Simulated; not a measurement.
# Ga2F+ (singlet): correlated methods under varied settings

Aim: run Ga2F+ (singlet) at one geometry under a spread of methods and options, and see what each costs and gives.

Method: the settings change from run to run; program: unnamed code, Gaussian basis.

29 further runs of the same task are left out: 8 for a known fault of the program, 10 that didn't finish, 11 set aside as unsound or not needed.

### Step 1. The system

The geometry is a PBE0/def2-TZVP stationary point (not a proven minimum) of the parent state, kept for this charge and spin. No spin-orbit coupling is included. The filled d shell of Ga may be among the frozen orbitals whatever the setting's name suggests; the logs give the count.

3 atoms, charge 1, spin multiplicity 1.

Atoms are counted from 1 here; the program's logs count them from 0.

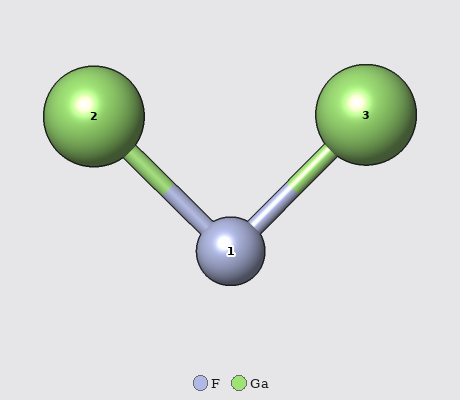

The geometry (fluorine light blue, gallium green); atoms are numbered from 1 in the order of the file.

### Step 2. MP2 on RHF/def2-mTZVP

in.yaml

```yaml
crystal:
  periodic: [false, false, false]
  atoms:
    - {symbol: F, position_ang: [0.000000, -1.257606, 0.000000]}
    - {symbol: Ga, position_ang: [0.000000, 0.171339, 1.432973]}
    - {symbol: Ga, position_ang: [0.000000, 0.171339, -1.432973]}
basis:
  gaussian: {orbitals: def2-mTZVP}
total_charge: 1
magnetization: {spin_polarized: false}
correlation: {method: mp2, electrons: outside_noble_gas}
accuracy: high
```

Command:

```bash
> dft run in.yaml --threads 1 --pin off --events-out ev --progress --plain --max-ram 2393MiB
```

Output:

```text
Functional definition: HF
  name "HF"
  cite "Fock, Z. Phys. 61, 126 (1930) doi:10.1007/BF01340294"
  parent pbe
  exchange = exact_x
  correlation = 0
1591 factors; integrals over basis functions are off by at most 3.9e-9 eV
mean field evaluation 1: about -107361.9486 eV, gradient 7.4e1 eV
mean field evaluation 2: about -107361.9678 eV, gradient 7.4e1 eV
mean field evaluation 4: about -107371.0251 eV, gradient 4.3e0 eV
mean field evaluation 8: about -107371.0822 eV, gradient 5.7e-1 eV
mean field evaluation 16: about -107371.0831 eV, gradient 1.4e-8 eV
mean field -107371.08306324 eV, -3945.8145238402 hartree, gradient 1.5e-8 eV, S^2 0.000000; 0 other end points of the search recorded, 0 dependent functions left out
29 core orbitals not correlated, not the lowest: weight in the atoms' cores, before any rotation towards them, 0.985 or more for the frozen orbitals, at most 0.017 for the correlated occupied ones
reference -107371.08306324 eV, -3945.8145238402 hartree; 6, 6 occupied and 56, 56 virtual orbitals, 1591 factors
second order -7.77352176 eV of doubles, -0.00000000 eV of singles
Total energy: -107378.85658501 eV, -3946.1001954958 hartree
```

Wall time 3 s (1 thread of Arm Neoverse V2, shared host); peak memory 0.26 GiB.

### Step 3. HF/6-31G*

in.yaml: that of step 2 with these lines changed.

```diff
@@ -7,6 +7,6 @@
 basis:
-  gaussian: {orbitals: def2-mTZVP}
+  gaussian: {orbitals: "6-31G*"}
 total_charge: 1
 magnetization: {spin_polarized: false}
-correlation: {method: mp2, electrons: outside_noble_gas}
-accuracy: high
+hamiltonian: {xc: hf}
+output: {orbitals: {seedname: orbitals}}
```

Launched as before.

Output:

```text
Functional definition: HF
  name "HF"
  cite "Fock, Z. Phys. 61, 126 (1930) doi:10.1007/BF01340294"
  parent pbe
  exchange = exact_x
  correlation = 0
747 factors; integrals over basis functions are off by at most 9.3e-4 eV
mean field evaluation 1: about -107346.2807 eV, gradient 6.8e1 eV
mean field evaluation 2: about -107346.3037 eV, gradient 6.8e1 eV
mean field evaluation 4: about -107354.8495 eV, gradient 3.7e0 eV
mean field evaluation 8: about -107354.9000 eV, gradient 9.1e-2 eV
mean field -107354.90009393 eV, -3945.2198106871 hartree, gradient 1.6e-5 eV, S^2 0.000000; 0 other end points of the search recorded, 0 dependent functions left out
reference -107354.90009393 eV, -3945.2198106871 hartree; 35, 35 occupied and 50, 50 virtual orbitals, 747 factors
Total energy: -107354.90009393 eV, -3945.2198106871 hartree
```

It took 1.1 s on 1 thread of Arm Neoverse V2, shared host.

### Step 4. CCSD on RHF/cc-pVDZ

in.yaml: that of step 3 with these lines changed.

```diff
@@ -7,6 +7,7 @@
 basis:
-  gaussian: {orbitals: "6-31G*"}
+  gaussian: {orbitals: cc-pVDZ}
 total_charge: 1
 magnetization: {spin_polarized: false}
-hamiltonian: {xc: hf}
-output: {orbitals: {seedname: orbitals}}
+correlation: {method: ccsd, electrons: outside_noble_gas}
+accuracy: high
+scf: {lower_state_search: light}
```

Same command.

Output:

```text
Functional definition: HF
  name "HF"
  cite "Fock, Z. Phys. 61, 126 (1930) doi:10.1007/BF01340294"
  parent pbe
  exchange = exact_x
  correlation = 0
1399 factors; integrals over basis functions are off by at most 4.4e-9 eV
mean field evaluation 1: about -107359.9429 eV, gradient 6.8e1 eV
mean field evaluation 2: about -107360.1253 eV, gradient 6.7e1 eV
mean field evaluation 4: about -107368.4092 eV, gradient 2.9e0 eV
mean field evaluation 8: about -107368.5236 eV, gradient 2.9e-1 eV
mean field evaluation 16: about -107368.5239 eV, gradient 1.2e-7 eV
mean field evaluation 32: about -107357.7096 eV, gradient 1.1e0 eV
mean field -107368.52391819 eV, -3945.7204769940 hartree, gradient 2.6e-8 eV, S^2 0.000000; 0 other end points of the search recorded, 0 dependent functions left out
29 core orbitals not correlated, not the lowest: weight in the atoms' cores, before any rotation towards them, 0.983 or more for the frozen orbitals, at most 0.019 for the correlated occupied ones
reference -107368.52391819 eV, -3945.7204769940 hartree; 6, 6 occupied and 33, 33 virtual orbitals, 1399 factors
second order -7.37458978 eV of doubles, -0.00000000 eV of singles
cycle   1  -7.52544658 eV  change   -1.5e-1 eV  update   1.1e-1
cycle   2  -7.83675436 eV  change   -3.1e-1 eV  update   4.2e-2
cycle   3  -7.95344058 eV  change   -1.2e-1 eV  update   2.4e-2
cycle   4  -7.94752679 eV  change    5.9e-3 eV  update   4.3e-3
cycle   5  -7.94688689 eV  change    6.4e-4 eV  update   2.0e-3
cycle   6  -7.94796877 eV  change   -1.1e-3 eV  update   6.1e-4
cycle   7  -7.94770884 eV  change    2.6e-4 eV  update   2.7e-4
cycle   8  -7.94757029 eV  change    1.4e-4 eV  update   9.1e-5
cycle   9  -7.94761834 eV  change   -4.8e-5 eV  update   3.3e-5
cycle  10  -7.94763010 eV  change   -1.2e-5 eV  update   7.3e-6
cycle  11  -7.94762751 eV  change    2.6e-6 eV  update   3.0e-6
cycle  12  -7.94762932 eV  change   -1.8e-6 eV  update   1.2e-6
cycle  13  -7.94762867 eV  change    6.5e-7 eV  update   5.0e-7
cycle  14  -7.94762900 eV  change   -3.3e-7 eV  update   2.2e-7
cycle  15  -7.94762909 eV  change   -8.9e-8 eV  update   9.1e-8
cycle  16  -7.94762916 eV  change   -7.6e-8 eV  update   4.2e-8
cycle  17  -7.94762912 eV  change    4.2e-8 eV  update   8.0e-8
cycle  18  -7.94762917 eV  change   -4.7e-8 eV  update   2.6e-8
cycle  19  -7.94762917 eV  change  -4.7e-10 eV  update   9.4e-9
cycle  20  -7.94762917 eV  change   -2.2e-9 eV  update   3.5e-9
cycle  21  -7.94762917 eV  change   -1.9e-9 eV  update   1.2e-9
cycle  22  -7.94762917 eV  change   1.1e-10 eV  update  4.7e-10
Total energy: -107376.47154736 eV, -3946.0125469791 hartree
```

Wall time 3.6 s (1 thread of Arm Neoverse V2, shared host).

From the report: correlation -7.9476 eV; T1 0.018; largest double amplitude 0.08.

### Step 5. NEVPT2(6,5)/cc-pVDZ

in.yaml: that of step 4 with these lines changed.

```diff
@@ -9,5 +9,3 @@
 total_charge: 1
-magnetization: {spin_polarized: false}
-correlation: {method: ccsd, electrons: outside_noble_gas}
-accuracy: high
+correlation: {method: sc_nevpt2, electrons: outside_noble_gas, active_space: {window: {electrons: 6, orbitals: 5}}}
 scf: {lower_state_search: light}
```

The command is unchanged.

Output:

```text
Functional definition: HF
  name "HF"
  cite "Fock, Z. Phys. 61, 126 (1930) doi:10.1007/BF01340294"
  parent pbe
  exchange = exact_x
  correlation = 0
783 factors; integrals over basis functions are off by at most 6.0e-4 eV
mean field evaluation 1: about -107359.9658 eV, gradient 6.8e1 eV
mean field evaluation 2: about -107360.1168 eV, gradient 6.7e1 eV
mean field evaluation 4: about -107368.4134 eV, gradient 2.9e0 eV
mean field evaluation 8: about -107368.5235 eV, gradient 2.8e-1 eV
mean field -107368.52373262 eV, -3945.7204701745 hartree, gradient 5.1e-6 eV, S^2 0.000000; 0 other end points of the search recorded, 0 dependent functions left out
reference -107368.52373262 eV, -3945.7204701745 hartree; 35, 35 occupied and 33, 33 virtual orbitals, 783 factors
state -107369.36650492 eV, -3945.7514414854 hartree
state -107369.36650492 eV, -3945.7514414854 hartree; corrected -107375.85844703 eV, -3945.9900159575 hartree
Total energy: -107375.85844703 eV, -3945.9900159575 hartree
```

Wall time 9 s (1 thread of Arm Neoverse V2, shared host).

From the report: 52 determinants; active occupations 2.00, 1.95, 1.93, 0.07, 0.04.

### Step 6. BCCD(T) on RHF/cc-pVDZ

in.yaml: that of step 5 with these lines changed.

```diff
@@ -9,3 +9,4 @@
 total_charge: 1
-correlation: {method: sc_nevpt2, electrons: outside_noble_gas, active_space: {window: {electrons: 6, orbitals: 5}}}
-scf: {lower_state_search: light}
+magnetization: {spin_polarized: false}
+correlation: {method: bccd_t, electrons: outside_noble_gas, diis_vectors: 1}
+output: {forces: true}
```

Same command.

Output:

```text
Functional definition: HF
  name "HF"
  cite "Fock, Z. Phys. 61, 126 (1930) doi:10.1007/BF01340294"
  parent pbe
  exchange = exact_x
  correlation = 0
783 factors; integrals over basis functions are off by at most 6.0e-4 eV
mean field evaluation 1: about -107359.9658 eV, gradient 6.8e1 eV
mean field evaluation 2: about -107360.1168 eV, gradient 6.7e1 eV
mean field evaluation 4: about -107368.4134 eV, gradient 2.9e0 eV
mean field evaluation 8: about -107368.5235 eV, gradient 2.8e-1 eV
mean field evaluation 16: about -107361.4281 eV, gradient 6.7e1 eV
mean field evaluation 32: about -107357.7150 eV, gradient 3.1e-2 eV
mean field -107368.52373262 eV, -3945.7204701745 hartree, gradient 5.1e-6 eV, S^2 0.000000; 0 other end points of the search recorded, 0 dependent functions left out
29 core orbitals not correlated, not the lowest: weight in the atoms' cores, before any rotation towards them, 0.983 or more for the frozen orbitals, at most 0.019 for the correlated occupied ones
reference -107368.52373262 eV, -3945.7204701745 hartree; 6, 6 occupied and 33, 33 virtual orbitals, 783 factors
second order -7.37457140 eV of doubles, -0.00000000 eV of singles
cycle   1  -7.50167551 eV  change   -1.3e-1 eV  update   1.1e-1
cycle   2  -7.80683644 eV  change   -3.1e-1 eV  update   4.8e-2
cycle   3  -7.85246100 eV  change   -4.6e-2 eV  update   2.7e-2
cycle   4  -7.89938460 eV  change   -4.7e-2 eV  update   1.0e-2
cycle   5  -7.90847420 eV  change   -9.1e-3 eV  update   5.7e-3
cycle   6  -7.91386375 eV  change   -5.4e-3 eV  update   2.9e-3
cycle   7  -7.91481384 eV  change   -9.5e-4 eV  update   1.5e-3
cycle   8  -7.91639118 eV  change   -1.6e-3 eV  update   6.4e-4
cycle   9  -7.91641682 eV  change   -2.6e-5 eV  update   3.0e-4
cycle  10  -7.91650726 eV  change   -9.0e-5 eV  update   1.4e-4
cycle  11  -7.91647049 eV  change    3.7e-5 eV  update   6.3e-5
cycle  12  -7.91645240 eV  change    1.8e-5 eV  update   3.0e-5
cycle  13  -7.91641803 eV  change    3.4e-5 eV  update   1.3e-5
cycle  14  -7.91642664 eV  change   -8.6e-6 eV  update   5.4e-6
perturbative correction -0.22013556 eV, -0.0080898325 hartree
the calculation of the forces begins
Total energy: -107376.66029482 eV, -3946.0194833202 hartree
Atom 0 at     0.000000    -1.257606     0.000000 Å, force     0.000000     0.724451     0.000000 eV/Å
Atom 1 at     0.000000     0.171339     1.432973 Å, force    -0.000000    -0.362225     1.193120 eV/Å
Atom 2 at     0.000000     0.171339    -1.432973 Å, force     0.000000    -0.362225    -1.193120 eV/Å
Dipole moment:    -0.000000     0.292192    -0.000000 e Å
```

It took 4 s on 1 thread of Arm Neoverse V2, shared host.

From the report: correlation -8.1366 eV; largest double amplitude 0.08.

### Step 7. All runs side by side

Where basis and cores are those of an earlier RCCSDT(Q)/cc-pVDZ run (-107376.6870 eV), and the state is the same kind, the miss against it is given.

| level | correlated | functions | energy (eV) | from RCCSDT(Q) (meV) | time |
| --- | --- | --- | --- | --- | --- |
| MP2 on RHF/def2-mTZVP | outside noble gas | 91 | -107378.8566 |  | 3 s |
| HF/6-31G* |  | 85 | -107354.9001 |  | 1.1 s |
| CCSD on RHF/cc-pVDZ | outside noble gas | 68 | -107376.4715 | 215.5 | 3.6 s |
| NEVPT2(6,5)/cc-pVDZ | outside noble gas | 68 | -107375.8584 | 828.6 | 9 s |
| BCCD(T) on RHF/cc-pVDZ | outside noble gas | 68 | -107376.6603 | 26.7 | 4 s |

### Step 8. Outcome

```
quantity                     value
    runs                         5
quickest          HF/6-31G*, 1.1 s
 slowest  NEVPT2(6,5)/cc-pVDZ, 9 s
```

What this shows: Total energies in different bases, with other cores or another treatment of relativity can't be set against each other. NEVPT2(6,5)/cc-pVDZ took 9 times as long as HF/6-31G*; the jobs differ in more than the method. Among the correlated runs with a miss given, it spans +27 to +829 meV.
